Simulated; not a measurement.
System: Cu₂Os, space group R-3m, 6 atoms in the cell.

```
Cu Os
1.0
     1.32157    0.76301   12.88977
    -1.32157    0.76301   12.88977
     0.00000   -1.52602   12.88977
Cu Os
4 2
Direct
  0.11012 0.11012 0.11012
  0.88988 0.88988 0.88988
  0.27664 0.27664 0.27664
  0.72336 0.72336 0.72336
  0.50000 0.50000 0.50000
  0.00000 0.00000 0.00000
```

DFT PBE, scalar-relativistic, plane waves, PAW, no spin polarisation, 18×18×18 k mesh, 420 eV cutoff, Gaussian smearing of 0.1 eV.

What does the calculation give for the electronic structure? The path is Γ–T–H2|H0–L–Γ–S0|S2–F–Γ.

A metal: 6 bands cross the Fermi level along this path. Bands cross the Fermi level on T–H2, H0–L, L–Γ, Γ–S0, S2–F and F–Γ, and not on Γ–T. At Γ the nearest levels lie 0.65 eV below and 1.10 eV above the Fermi level.

The structure is an invented one, so it need not be a known or stable phase. Spin-orbit coupling is left out, which matters for Os.

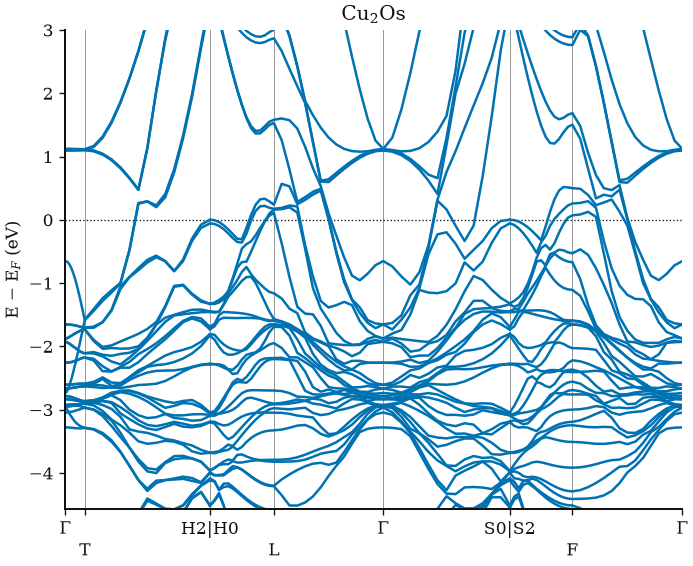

Band structure. Energies are counted from the Fermi level.

Time and hardware: the PBE single point behind this (6 atoms in its input) needed 2.6 min of wall time on one thread of AMD EPYC 9R45 (Zen 5), with a peak memory of 2.1 GiB. The host was shared, and the program was a development build.
